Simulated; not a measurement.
Geometry relaxation, with input and output: GaH5ClOF (part 1 of 2)

- system: GaH5ClOF
- method: RKS PBE0-D4/def2-SVP

The input holds or restrains some coordinates. Forces given for the steps count only the free coordinates. Figures and captions count atoms from 1; the log counts them from 0 in places.

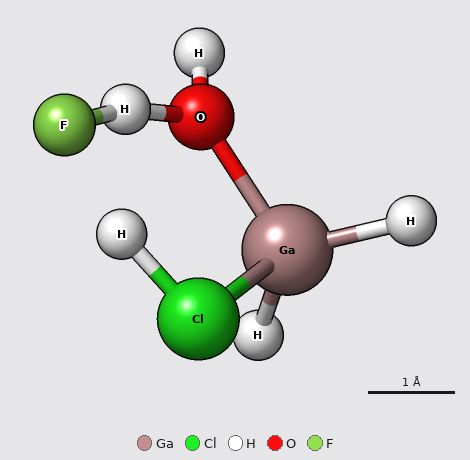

The input geometry (ball-and-stick view, seen at a tilt). Sticks mark near contacts.

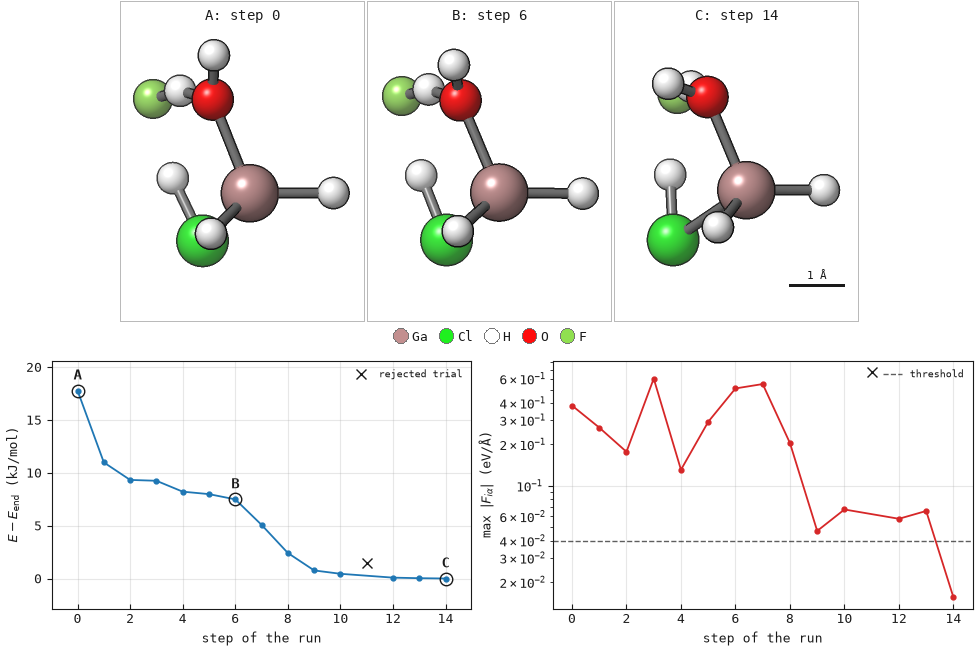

Frames of the restrained relaxation (ball-and-stick view, seen at a tilt) above the curves, on which the letters mark them (the first geometry is step 0 here and step 1 in the log).

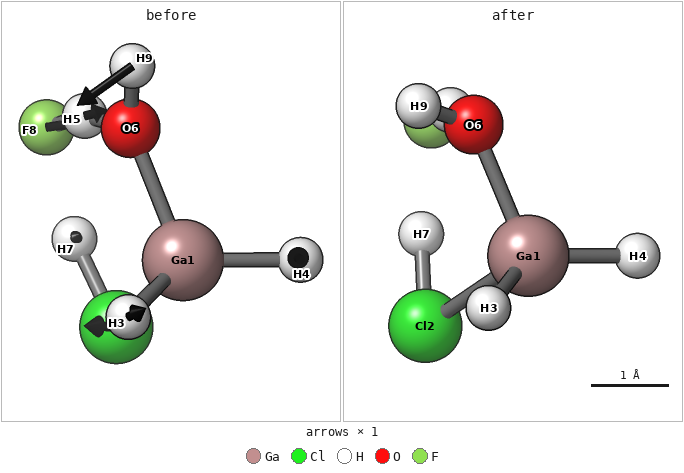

Before (left) and after (right) the restrained relaxation, at one scale (ball-and-stick view, seen at a tilt). The black arrows give the displacements, at true length. The largest move after the best rigid fit is that of H9, 0.90 Å. Largest moves by element: H 0.90 Å, F 0.59 Å, Cl 0.53 Å, Ga 0.07 Å, O 0.05 Å. Among the contacts that change: Ga1–H3 1.543 → 1.563 Å, O6–H9 0.958 → 0.963 Å. Among the angles that change: Ga1–O6–H9 136.1° → 117.7°, H3–Ga1–H4 123.1° → 130.2°, Ga1–Cl2–H7 94.9° → 89.1°. Over 14 geometry steps the energy falls by 17.8 kJ/mol. Largest force component: 0.38 eV/Å at the start, 0.016 eV/Å at the end. The line search rejected the trial step at point 11 (counted from 0) and went back. (Atoms are counted from 1 in the order of the input.)

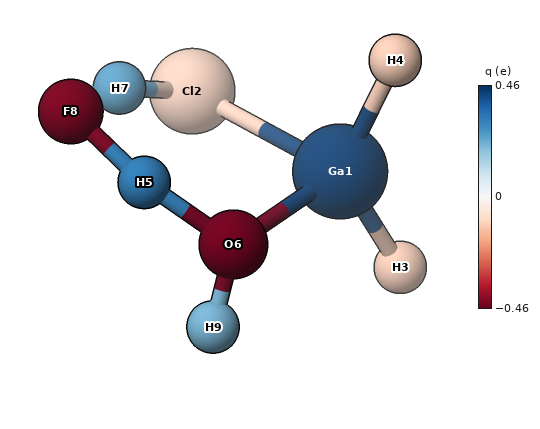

Mulliken charges, as the colour of each atom (ball-and-stick view, seen at a tilt; atoms are numbered from 1 in the order of the input). By element: Ga +0.44, Cl −0.11, H −0.13 to +0.32, O −0.44 and F −0.43 e.

The input that produced these results follows, with the program's output.

### Input file
```yaml
crystal:
  periodic: [false, false, false]
  atoms:
    - {symbol: Ga, position_ang: [-1.064300, -0.298900, -0.529800]}
    - {symbol: Cl, position_ang: [0.545400, -1.925500, -0.227600]}
    - {symbol: H, position_ang: [-1.224800, -0.137000, -2.055600]}
    - {symbol: H, position_ang: [-2.231800, -0.676900, 0.404800]}
    - {symbol: H, position_ang: [0.984600, 0.784300, 0.616800]}
    - {symbol: O, position_ang: [-0.098000, 1.121200, 0.177800]}
    - {symbol: H, position_ang: [1.415300, -1.112800, 0.375800]}
    - {symbol: F, position_ang: [1.920200, 0.187500, 0.926300]}
    - {symbol: H, position_ang: [-0.246600, 2.058100, 0.311400]}
basis:
  gaussian: {orbitals: def2-SVP}
hamiltonian: {xc: pbe0, dispersion: d4}
relax: {f_tol: 0.04, max_steps: 150, escape_saddle: false, constraints: [{distance: [0, 5]}, {distance: [4, 7]}, {distance: [1, 6]}, {distance: [0, 1]}, {distance: [4, 5]}, {distance: [6, 7]}]}
```

Launch command:
```bash
dft run in.yaml --threads 4 --pin off --events-out ev --progress --plain --max-ram 9574MiB
```

### The program's output
```
Functional definition: PBE0
  name "PBE0"
  cite "Adamo & Barone, J. Chem. Phys. 110, 6158 (1999) doi:10.1063/1.478522"
  cite "Perdew, Burke & Ernzerhof, Phys. Rev. Lett. 77, 3865 (1996) doi:10.1103/PhysRevLett.77.3865"
  parent pbe
  parameter a = 0.25
  parameter kappa = 0.804
  parameter beta = 0.06672455060314922
  exchange = (1 - a)*pbe_x(kappa = kappa, mu = beta*pi^2/3) + a*exact_x
  correlation = pbe_c(beta = beta)
1070 factors; integrals over basis functions are off by at most 3.2e-4 eV
mean field evaluation 1: about -69712.5008 eV, gradient 5.3e1 eV
mean field evaluation 2: about -69707.8423 eV, gradient 7.5e1 eV
mean field evaluation 4: about -69716.9078 eV, gradient 2.3e0 eV
mean field evaluation 8: about -69716.9285 eV, gradient 1.2e-1 eV
mean field -69716.92854086 eV, -2562.0498680453 hartree, gradient 5.2e-5 eV, S^2 0.000000; 0 other end points of the search recorded, 0 dependent functions left out
the calculation of the forces begins
reference -69716.92856874 eV, -2562.0498690699 hartree; 35, 35 occupied and 68, 68 virtual orbitals, 1070 factors
relax step   1: F+E_penalty+E_count = -69717.07775225 eV  Δ(F+E_penalty+E_count) = +0.000e0 eV  max|allowed force component| = 3.832e-1 eV/Å  Δτ_max = 0.0000 Å  (26 SCF iters, accepted)
  distance Ga 0 - O 5 held at 1.857718 Å   reaction = -7.9132e-1 eV/Å
  distance H 4 - F 7 held at 1.152088 Å   reaction = +1.0002e0 eV/Å
  distance Cl 1 - H 6 held at 1.334653 Å   reaction = -1.2891e0 eV/Å
  distance Ga 0 - Cl 1 held at 2.308308 Å   reaction = -1.3286e0 eV/Å
  distance H 4 - O 5 held at 1.215831 Å   reaction = +6.7606e-1 eV/Å
  distance H 6 - F 7 held at 1.499585 Å   reaction = +8.8088e-1 eV/Å
these checks for a lower state are left out or cut short: starts, cluster_reference, orbital_swaps, neighbouring_geometries, increment
1070 factors; integrals over basis functions are off by at most 3.9e-4 eV
mean field evaluation 16: about -69716.9621 eV, gradient 5.1e0 eV
mean field -69716.99860209 eV, -2562.0524427480 hartree, gradient 8.6e-6 eV, S^2 0.000000; 0 other end points of the search recorded, 0 dependent functions left out
[... from here on the field's lines of each further geometry are left out, up to the last ...]
relax step   2: F+E_penalty+E_count = -69717.14818136 eV  Δ(F+E_penalty+E_count) = -7.043e-2 eV  max|allowed force component| = 2.651e-1 eV/Å  Δτ_max = 0.0779 Å  (30 SCF iters, accepted)
relax step   3: F+E_penalty+E_count = -69717.16535156 eV  Δ(F+E_penalty+E_count) = -1.717e-2 eV  max|allowed force component| = 1.768e-1 eV/Å  Δτ_max = 0.0379 Å  (30 SCF iters, accepted)
relax step   4: F+E_penalty+E_count = -69717.16619413 eV  Δ(F+E_penalty+E_count) = -8.426e-4 eV  max|allowed force component| = 6.013e-1 eV/Å  Δτ_max = 0.0834 Å  (29 SCF iters, accepted)
relax step   5: F+E_penalty+E_count = -69717.17686630 eV  Δ(F+E_penalty+E_count) = -1.067e-2 eV  max|allowed force component| = 1.309e-1 eV/Å  Δτ_max = 0.0273 Å  (30 SCF iters, accepted)
relax step   6: F+E_penalty+E_count = -69717.17928145 eV  Δ(F+E_penalty+E_count) = -2.415e-3 eV  max|allowed force component| = 2.919e-1 eV/Å  Δτ_max = 0.0651 Å  (29 SCF iters, accepted)
relax step   7: F+E_penalty+E_count = -69717.18441489 eV  Δ(F+E_penalty+E_count) = -5.133e-3 eV  max|allowed force component| = 5.100e-1 eV/Å  Δτ_max = 0.0798 Å  (28 SCF iters, accepted)
relax step   8: F+E_penalty+E_count = -69717.20941290 eV  Δ(F+E_penalty+E_count) = -2.500e-2 eV  max|allowed force component| = 5.489e-1 eV/Å  Δτ_max = 0.2000 Å  (28 SCF iters, accepted)
relax step   9: F+E_penalty+E_count = -69717.23700310 eV  Δ(F+E_penalty+E_count) = -2.759e-2 eV  max|allowed force component| = 2.046e-1 eV/Å  Δτ_max = 0.1999 Å  (29 SCF iters, accepted)
relax step  10: F+E_penalty+E_count = -69717.25410140 eV  Δ(F+E_penalty+E_count) = -1.710e-2 eV  max|allowed force component| = 4.707e-2 eV/Å  Δτ_max = 0.1732 Å  (28 SCF iters, accepted)
relax step  11: F+E_penalty+E_count = -69717.25739139 eV  Δ(F+E_penalty+E_count) = -3.290e-3 eV  max|allowed force component| = 6.740e-2 eV/Å  Δτ_max = 0.0634 Å  (28 SCF iters, accepted)
relax step  12: F+E_penalty+E_count = -69717.24714400 eV  Δ(F+E_penalty+E_count) = +1.025e-2 eV  max|allowed force component| = 6.739e-1 eV/Å  Δτ_max = 0.1962 Å  (28 SCF iters, rejected (line search))
relax step  13: F+E_penalty+E_count = -69717.26116675 eV  Δ(F+E_penalty+E_count) = -3.775e-3 eV  max|allowed force component| = 5.769e-2 eV/Å  Δτ_max = 0.0986 Å  (28 SCF iters, accepted)
relax step  14: F+E_penalty+E_count = -69717.26171034 eV  Δ(F+E_penalty+E_count) = -5.436e-4 eV  max|allowed force component| = 6.573e-2 eV/Å  Δτ_max = 0.0578 Å  (29 SCF iters, accepted)
the calculation of the forces begins
reference -69717.11025916 eV, -2562.0565460696 hartree; 35, 35 occupied and 68, 68 virtual orbitals, 1070 factors
relax step  15: F+E_penalty+E_count = -69717.26202015 eV  Δ(F+E_penalty+E_count) = -3.098e-4 eV  max|allowed force component| = 1.552e-2 eV/Å  Δτ_max = 0.0250 Å  (30 SCF iters, accepted)
  distance Ga 0 - O 5 held at 1.857718 Å   reaction = -9.1542e-1 eV/Å
  distance H 4 - F 7 held at 1.152088 Å   reaction = +8.1735e-1 eV/Å
  distance Cl 1 - H 6 held at 1.334653 Å   reaction = -1.2618e0 eV/Å
  distance Ga 0 - Cl 1 held at 2.308308 Å   reaction = -1.2772e0 eV/Å
  distance H 4 - O 5 held at 1.215831 Å   reaction = +1.1442e-1 eV/Å
  distance H 6 - F 7 held at 1.499585 Å   reaction = +8.1530e-1 eV/Å
1070 factors; integrals over basis functions are off by at most 3.1e-4 eV
mean field evaluation 128: about -69717.1102 eV, gradient 2.9e-4 eV
mean field -69717.11023152 eV, -2562.0565450537 hartree, gradient 1.0e-5 eV, S^2 0.000000; 1 other end points of the search recorded, 0 dependent functions left out
the calculation of the forces begins
reference -69717.11025916 eV, -2562.0565460696 hartree; 35, 35 occupied and 68, 68 virtual orbitals, 1070 factors
Total energy: -69717.26204779 eV, -2562.0621241989 hartree
Atom 0 at    -1.096955    -0.257561    -0.464494 Å, force    -1.502517     0.084410    -0.234783 eV/Å
Atom 1 at     0.724257    -1.663114    -0.653955 Å, force     0.439749    -1.400241    -1.041056 eV/Å
Atom 2 at    -1.502270     0.007430    -1.950922 Å, force     0.001159     0.002469     0.005865 eV/Å
Atom 3 at    -1.919210    -0.867057     0.708542 Å, force     0.015171    -0.010975    -0.002478 eV/Å
Atom 4 at     0.802200     0.737648     0.875668 Å, force     0.465880    -0.446045     0.290760 eV/Å
Atom 5 at    -0.108529     1.169971     0.196025 Å, force     0.569455     0.662353     0.391451 eV/Å
Atom 6 at     1.308539    -1.008490     0.351719 Å, force     0.714592     1.198797     1.500901 eV/Å
Atom 7 at     1.586230     0.054826     1.372014 Å, force    -0.708383    -0.093513    -0.906337 eV/Å
Atom 8 at     0.205738     1.826345    -0.434698 Å, force     0.004893     0.002747    -0.004325 eV/Å
Dipole moment:    -0.006843     0.167186    -0.440965 e Å
```

### Trajectory as extended XYZ (Å, eV, eV/Å), 15 frames, from step=1 to step=15
```
9
Properties=species:S:1:pos:R:3:forces:R:3 step=1 energy=-69717.07775
Ga   -1.0643   -0.2989   -0.5298   -1.4712   0.5328  -0.4929
Cl    0.5454   -1.9255   -0.2276   -0.0626  -1.5373  -0.4366
H    -1.2248   -0.1370   -2.0556    0.1521  -0.0364  -0.3832
H    -2.2318   -0.6769    0.4048   -0.1442  -0.1948   0.3416
H     0.9846    0.7843    0.6168    0.4528  -0.5255   0.0863
O    -0.0980    1.1212    0.1778    1.2750   0.3035   0.6226
H     1.4153   -1.1128    0.3758    0.9774   1.7439   0.8785
F     1.9202    0.1875    0.9263   -0.8041  -0.3020  -0.4516
H    -0.2466    2.0581    0.3114   -0.3752   0.0159  -0.1647
```

Run time: the PBE0-D4/def2-SVP run behind this (9 atoms in its input) needed 31 s of wall time on 4 threads of Arm Neoverse V1. The host was shared, and the program was a development build.
